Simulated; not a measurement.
# CH8OSiSn: one molecule under many settings, part 2 of 2

Gaussian basis; the settings change from run to run. The steps go on from the part before.

## Step 7: B97/def2-mTZVPP

Options: charge -1, multiplicity 2, atoms shaken by 0.08 Å.

in.yaml reads:

```yaml
crystal:
  periodic: [false, false, false]
  atoms:
    - {symbol: Si, position_ang: [-1.882876, 1.118125, 0.166391]}
    - {symbol: O, position_ang: [-1.079619, -0.391465, 0.150670]}
    - {symbol: C, position_ang: [0.269866, -0.913492, 0.583276]}
    - {symbol: Sn, position_ang: [1.792579, -0.515343, -0.911737]}
    - {symbol: H, position_ang: [-3.074036, 1.151213, -0.347592]}
    - {symbol: H, position_ang: [-1.936741, 1.390559, 1.613097]}
    - {symbol: H, position_ang: [-0.950497, 2.144473, -0.395279]}
    - {symbol: H, position_ang: [0.300165, -0.169645, 1.444832]}
    - {symbol: H, position_ang: [0.049092, -1.680004, 0.936935]}
    - {symbol: H, position_ang: [3.254000, -1.164071, 0.038154]}
    - {symbol: H, position_ang: [1.519177, -1.659599, -1.985175]}
    - {symbol: H, position_ang: [1.757378, 0.815937, -1.452699]}
basis:
  gaussian: {orbitals: def2-mTZVPP}
total_charge: -1
magnetization: {spin_polarized: true, initial_magnetization: 1}
hamiltonian: {xc: {name: B97}}
output: {forces: true}
```

Launch:

```sh
$ dft run in.yaml --threads 4 --pin off --events-out ev --progress --plain --max-ram 10444MiB
```

Log, cut to the lines that bear on the results:

```text
Functional definition: B97
  name "B97"
  cite "Becke, J. Chem. Phys. 107, 8554 (1997) doi:10.1063/1.475007"
[...]
      + integral(e_c_pw_opposite_spin*poly(b97_u_opposite, cos0, cos1, cos2))
1451 factors; integrals over basis functions are off by at most 1.6e-3 eV
[...]
mean field -16917.95425047 eV, -621.7233513034 hartree, gradient 2.0e-5 eV, S^2 0.751498; 3 other end points of the search recorded, 0 dependent functions left out
[...]
reference -16917.95430967 eV, -621.7233534790 hartree; 30, 29 occupied and 116, 117 virtual orbitals, 1451 factors
Total energy: -16917.95430967 eV, -621.7233534790 hartree
Atom 0 at    -1.882876     1.118125     0.166391 Å, force     6.577696    -0.991115     2.357294 eV/Å
Atom 1 at    -1.079619    -0.391465     0.150670 Å, force    -1.166962    -0.451729    -1.498301 eV/Å
Atom 2 at     0.269866    -0.913492     0.583276 Å, force     1.098520    15.512963    -3.477341 eV/Å
Atom 3 at     1.792579    -0.515343    -0.911737 Å, force     1.251488    -5.441174     3.640912 eV/Å
Atom 4 at    -3.074036     1.151213    -0.347592 Å, force    -4.595496    -0.158171    -2.238596 eV/Å
Atom 5 at    -1.936741     1.390559     1.613097 Å, force    -0.300808     0.304676     0.538446 eV/Å
Atom 6 at    -0.950497     2.144473    -0.395279 Å, force    -0.305161     0.201256    -0.223285 eV/Å
Atom 7 at     0.300165    -0.169645     1.444832 Å, force     1.359762    -0.955962    -0.194955 eV/Å
Atom 8 at     0.049092    -1.680004     0.936935 Å, force    -2.883406   -13.120459     5.273256 eV/Å
Atom 9 at     3.254000    -1.164071     0.038154 Å, force    -0.633354     0.500482    -0.286916 eV/Å
Atom 10 at     1.519177    -1.659599    -1.985175 Å, force    -0.324831    -1.490838    -1.677105 eV/Å
Atom 11 at     1.757378     0.815937    -1.452699 Å, force    -0.077447     6.090071    -2.213408 eV/Å
Dipole moment:     0.237387    -0.146498     0.046365 e Å
```

Run time: 11 s. Hardware: 4 threads of Intel Xeon Platinum 8488C, shared host; peak memory 0.65 GiB.

Largest force 15.936 eV/Å, ⟨S²⟩ 0.751.

## Step 8: revPBE0/def2-mTZVP

This run has a grid of angular degree 23, D3(BJ) with three-body dispersion.

in.yaml reads:

```yaml
crystal:
  periodic: [false, false, false]
  atoms:
    - {symbol: Si, position_ang: [-1.760919, 1.088680, 0.274104]}
    - {symbol: O, position_ang: [-1.096322, -0.401573, 0.067269]}
    - {symbol: C, position_ang: [0.143216, -0.767344, 0.641492]}
    - {symbol: Sn, position_ang: [1.743534, -0.675876, -0.824564]}
    - {symbol: H, position_ang: [-3.074611, 1.056493, -0.406888]}
    - {symbol: H, position_ang: [-1.922562, 1.386969, 1.724569]}
    - {symbol: H, position_ang: [-0.897857, 2.148555, -0.317702]}
    - {symbol: H, position_ang: [0.399526, -0.139969, 1.504220]}
    - {symbol: H, position_ang: [0.064631, -1.795287, 1.003138]}
    - {symbol: H, position_ang: [3.237428, -1.047693, -0.078736]}
    - {symbol: H, position_ang: [1.428247, -1.803895, -2.065120]}
    - {symbol: H, position_ang: [1.812588, 0.895639, -1.487881]}
basis:
  gaussian: {orbitals: def2-mTZVP, final_grid: {core_spheres: 8, valence_spheres: 7, degree: 23}}
hamiltonian: {xc: {name: revPBE0}, dispersion: d3bjatm}
output: {forces: true}
```

Same command.

Log, cut to the lines that bear on the results:

```text
Functional definition: revPBE0
  name "revPBE0"
  cite "Zhang & Yang, Phys. Rev. Lett. 80, 890 (1998) doi:10.1103/PhysRevLett.80.890"
  cite "Adamo & Barone, J. Chem. Phys. 110, 6158 (1999) doi:10.1063/1.478522"
  cite "Perdew, Burke & Ernzerhof, Phys. Rev. Lett. 77, 3865 (1996) doi:10.1103/PhysRevLett.77.3865"
[...]
1294 factors; integrals over basis functions are off by at most 9.5e-4 eV
[...]
mean field -16922.18682044 eV, -621.8788953811 hartree, gradient 6.0e-5 eV, S^2 0.000000; 0 other end points of the search recorded, 0 dependent functions left out
[...]
reference -16922.18687649 eV, -621.8788974408 hartree; 29, 29 occupied and 96, 96 virtual orbitals, 1294 factors
Total energy: -16922.72178482 eV, -621.8985549594 hartree
Atom 0 at    -1.760919     1.088680     0.274104 Å, force    -0.089559     0.239920     0.025833 eV/Å
[...]
Atom 2 at     0.143216    -0.767344     0.641492 Å, force     0.158653    -0.045382     0.130688 eV/Å
Atom 3 at     1.743534    -0.675876    -0.824564 Å, force    -0.008848     0.013982    -0.008731 eV/Å
Atom 4 at    -3.074611     1.056493    -0.406888 Å, force    -0.039557     0.012048    -0.015102 eV/Å
Atom 5 at    -1.922562     1.386969     1.724569 Å, force    -0.010234     0.023245     0.037853 eV/Å
Atom 6 at    -0.897857     2.148555    -0.317702 Å, force     0.010200     0.039717    -0.008731 eV/Å
Atom 7 at     0.399526    -0.139969     1.504220 Å, force    -0.009589    -0.019633     0.026692 eV/Å
Atom 8 at     0.064631    -1.795287     1.003138 Å, force    -0.017951     0.004921     0.025717 eV/Å
Atom 9 at     3.237428    -1.047693    -0.078736 Å, force     0.098108    -0.022033     0.039575 eV/Å
Atom 10 at     1.428247    -1.803895    -2.065120 Å, force    -0.012051    -0.066197    -0.077274 eV/Å
Atom 11 at     1.812588     0.895639    -1.487881 Å, force     0.013878     0.086769    -0.043163 eV/Å
Dipole moment:     0.064734     0.031415     0.186944 e Å
```

Run time: 1.4 s. Hardware: 4 threads of Intel Xeon Platinum 8488C, shared host; peak memory 0.31 GiB.

Largest force 0.313 eV/Å, dipole 0.96 D.

## Step 9: r2SCANh/x2c-TZVPPall

This run has charge -1, multiplicity 2, finite nuclei, D4 dispersion, the search for lower states set to light.

Changes to in.yaml since step 8:

```diff
@@ -16,4 +16,7 @@
 basis:
-  gaussian: {orbitals: def2-mTZVP, final_grid: {core_spheres: 8, valence_spheres: 7, degree: 23}}
-hamiltonian: {xc: {name: revPBE0}, dispersion: d3bjatm}
+  gaussian: {orbitals: x2c-TZVPPall, nuclear_model: gaussian}
+total_charge: -1
+magnetization: {spin_polarized: true, initial_magnetization: 1}
+hamiltonian: {xc: {name: r2SCANh}, dispersion: d4}
+scf: {lower_state_search: light}
 output: {forces: true}
```

Launched as before.

Log, cut to the lines that bear on the results:

```text
Functional definition: r2SCANh
  name "r2SCANh"
  cite "Bursch, Neugebauer, Ehlert & Grimme, J. Chem. Phys. 156, 134105 (2022) doi:10.1063/5.0086040"
  cite "Furness, Kaplan, Ning, Perdew & Sun, J. Phys. Chem. Lett. 11, 8208 (2020) doi:10.1021/acs.jpclett.0c02405"
  cite "Furness, Kaplan, Ning, Perdew & Sun, J. Phys. Chem. Lett. 11, 9248 (2020) doi:10.1021/acs.jpclett.0c03077"
  parent r2scan
[...]
1726 factors; their error is unknown
[...]
mean field -179179.19484729 eV, -6584.7139586177 hartree, gradient 3.0e-5 eV, S^2 0.754641; 10 other end points of the search recorded, 0 dependent functions left out
[...]
reference -179179.19486447 eV, -6584.7139592487 hartree; 44, 43 occupied and 232, 233 virtual orbitals, 1726 factors
Total energy: -179179.27832554 eV, -6584.7170263866 hartree
Relativity: scalar
[...]
Atom 2 at     0.143216    -0.767344     0.641492 Å, force    -0.126431    -0.221600     0.487763 eV/Å
Atom 3 at     1.743534    -0.675876    -0.824564 Å, force    -0.138174     0.428437    -0.728593 eV/Å
Atom 4 at    -3.074611     1.056493    -0.406888 Å, force    -0.099575    -0.355709    -0.203511 eV/Å
Atom 5 at    -1.922562     1.386969     1.724569 Å, force     0.044668    -0.107728     0.139793 eV/Å
Atom 6 at    -0.897857     2.148555    -0.317702 Å, force    -0.018394     0.046497    -0.010325 eV/Å
Atom 7 at     0.399526    -0.139969     1.504220 Å, force    -0.022854     0.176213     0.077238 eV/Å
Atom 8 at     0.064631    -1.795287     1.003138 Å, force    -0.097892    -0.162220     0.036174 eV/Å
Atom 9 at     3.237428    -1.047693    -0.078736 Å, force     0.226247    -0.144141     0.359410 eV/Å
Atom 10 at     1.428247    -1.803895    -2.065120 Å, force     0.004298    -0.113313    -0.110673 eV/Å
Atom 11 at     1.812588     0.895639    -1.487881 Å, force     0.106844     0.028188    -0.089144 eV/Å
Dipole moment:     0.770609    -0.515755    -0.084516 e Å
```

Wall time 28 s (4 threads of Intel Xeon Platinum 8488C, shared host); peak memory 1.6 GiB.

Largest force 1.103 eV/Å, ⟨S²⟩ 0.755.

## Step 10: revPBE/def2-TZVPP

Set apart from the defaults: coordinates scaled by 1.05, a grid of angular degree 11, relativity set to none.

in.yaml reads:

```yaml
crystal:
  periodic: [false, false, false]
  atoms:
    - {symbol: Si, position_ang: [-1.848965, 1.143115, 0.287809]}
    - {symbol: O, position_ang: [-1.151139, -0.421652, 0.070632]}
    - {symbol: C, position_ang: [0.150377, -0.805711, 0.673567]}
    - {symbol: Sn, position_ang: [1.830711, -0.709670, -0.865792]}
    - {symbol: H, position_ang: [-3.228341, 1.109318, -0.427232]}
    - {symbol: H, position_ang: [-2.018691, 1.456317, 1.810797]}
    - {symbol: H, position_ang: [-0.942750, 2.255983, -0.333587]}
    - {symbol: H, position_ang: [0.419502, -0.146967, 1.579431]}
    - {symbol: H, position_ang: [0.067862, -1.885051, 1.053295]}
    - {symbol: H, position_ang: [3.399300, -1.100078, -0.082673]}
    - {symbol: H, position_ang: [1.499659, -1.894090, -2.168376]}
    - {symbol: H, position_ang: [1.903217, 0.940421, -1.562275]}
basis:
  gaussian: {orbitals: def2-TZVPP, final_grid: {core_spheres: 5, valence_spheres: 4, degree: 11}}
hamiltonian: {xc: {name: revPBE}, pseudopotentials: {relativity: none}}
output: {forces: true}
```

Launched as before.

Log, cut to the lines that bear on the results:

```text
Functional definition: revPBE
  name "revPBE"
  cite "Zhang & Yang, Phys. Rev. Lett. 80, 890 (1998) doi:10.1103/PhysRevLett.80.890"
  cite "Perdew, Burke & Ernzerhof, Phys. Rev. Lett. 77, 3865 (1996) doi:10.1103/PhysRevLett.77.3865"
[...]
1479 factors; their error is unknown
[...]
mean field -16922.87401615 eV, -621.9041493574 hartree, gradient 3.1e-5 eV, S^2 0.000000; 0 other end points of the search recorded, 0 dependent functions left out
[...]
reference -16922.87410655 eV, -621.9041526796 hartree; 29, 29 occupied and 237, 237 virtual orbitals, 1479 factors
Total energy: -16922.87410655 eV, -621.9041526796 hartree
Atom 0 at    -1.848965     1.143115     0.287809 Å, force     0.380240    -0.406265     0.068418 eV/Å
Atom 1 at    -1.151139    -0.421652     0.070632 Å, force     0.456947     0.679601     0.539119 eV/Å
Atom 2 at     0.150377    -0.805711     0.673567 Å, force    -0.272282     0.044629     0.500156 eV/Å
Atom 3 at     1.830711    -0.709670    -0.865792 Å, force    -0.113836    -0.088522     0.030568 eV/Å
Atom 4 at    -3.228341     1.109318    -0.427232 Å, force     0.858569    -0.031933     0.430479 eV/Å
Atom 5 at    -2.018691     1.456317     1.810797 Å, force     0.089771    -0.170773    -0.891807 eV/Å
Atom 6 at    -0.942750     2.255983    -0.333587 Å, force    -0.557567    -0.641426     0.344893 eV/Å
Atom 7 at     0.419502    -0.146967     1.579431 Å, force    -0.350053    -0.756743    -1.021946 eV/Å
Atom 8 at     0.067862    -1.885051     1.053295 Å, force    -0.009893     1.298923    -0.467117 eV/Å
Atom 9 at     3.399300    -1.100078    -0.082673 Å, force    -0.648301     0.179313    -0.338313 eV/Å
Atom 10 at     1.499659    -1.894090    -2.168376 Å, force     0.167764     0.523623     0.557340 eV/Å
Atom 11 at     1.903217     0.940421    -1.562275 Å, force    -0.001360    -0.630427     0.248212 eV/Å
Dipole moment:     0.044593     0.042446     0.188803 e Å
```

Run time: 1.4 s. Hardware: 4 threads of Intel Xeon Platinum 8488C, shared host; peak memory 0.36 GiB.

Largest force 1.380 eV/Å, dipole 0.95 D.

## Step 11: The runs in one table

| level | charge | multiplicity | geometry | functions | energy (eV) | time |
| --- | --- | --- | --- | --- | --- | --- |
| wB97X-V/def2-SVP | 0 | 1 | relaxed, point charge | 112 | -16931.713 | 3.8 s |
| PBE-QIDH/STO-3G | 0 | 1 | relaxed | 54 | -173255.705 | 0.45 s |
| r2SCAN0/def2-TZVPP | 1 | 2 | relaxed | 266 | -16914.020 | 9 s |
| B3LYP5/def2-mTZVP | 1 | 2 | relaxed | 125 | -16911.900 | 1.9 s |
| revPBE0/def2-TZVP | 0 | 1 | relaxed | 197 | -16922.913 | 2.4 s |
| B97/def2-mTZVPP | -1 | 2 | shaken | 146 | -16917.954 | 11 s |
| revPBE0/def2-mTZVP | 0 | 1 | relaxed | 125 | -16922.722 | 1.4 s |
| r2SCANh/x2c-TZVPPall | -1 | 2 | relaxed | 276 | -179179.278 | 28 s |
| revPBE/def2-TZVPP | 0 | 1 | scaled | 266 | -16922.874 | 1.4 s |

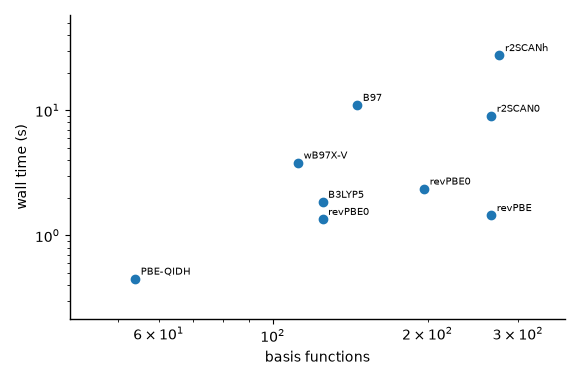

Wall time against the number of basis functions (shared host).

## Step 12: Outcome

The summary covers parts 1 to 2.

| quantity | value |
| --- | --- |
| runs | 9 |
| quickest | PBE-QIDH/STO-3G, 0.45 s |
| slowest | r2SCANh/x2c-TZVPPall, 28 s |
| spread of total energies, same state and geometry | 156333.0 eV |
| dipole, same state and geometry | 0.94 to 0.96 D |

**Reading.** Run time spans a factor of 61, from PBE-QIDH/STO-3G to r2SCANh/x2c-TZVPPall. The jobs differ in tasks and options as well as level. The totals spread over 156333 eV; they can't be compared across methods or bases. At the PBE0-D4/def2-TZVP geometry and in the same state, the sound runs without point charges leave forces up to 0.31 eV/Å (revPBE0/def2-mTZVP), against 1.4 eV/Å where the atoms were moved.
